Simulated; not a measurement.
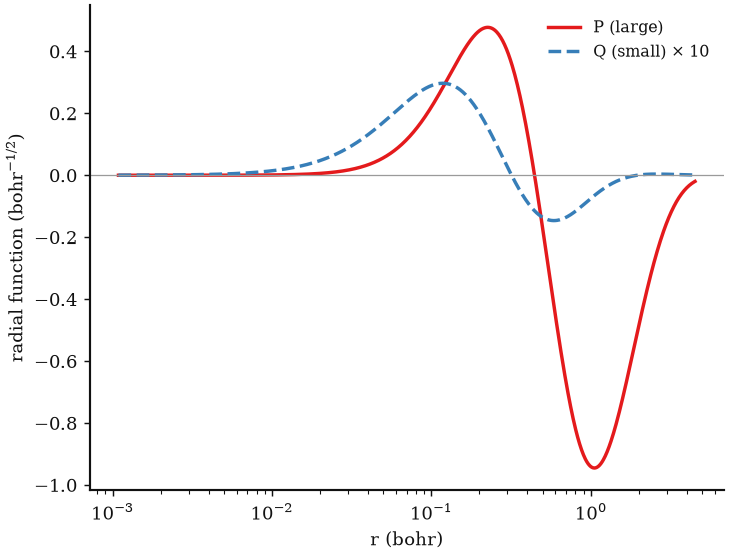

The Pd³⁺ ion in the configuration [Kr] 4d7 (4d3/2: 4, 4d5/2: 3). The calculation used the in-house radial solver at this level: Dirac Kohn-Sham, PBE, spin-unpolarised, spherical densities, point nucleus.

The plot shows the large and small radial components of one occupied spinor.

Which spinor (n, l, j) is it?

Answer. It is 4d3/2. The spinor has κ = 2: the large component has l = 2 and 1 radial node (r = 0.444 bohr), the small one has l = 1. The small component carries 0.022 % of the norm; ⟨r⟩ = 1.30 bohr and the eigenvalue is −41.9 eV. The nodes of P give n − l − 1 and its extent picks the shell; Q has as many nodes as P for κ < 0 and one more for κ > 0.

Run time: the run behind this took 0.16 s of wall time on one thread (processor not recorded).
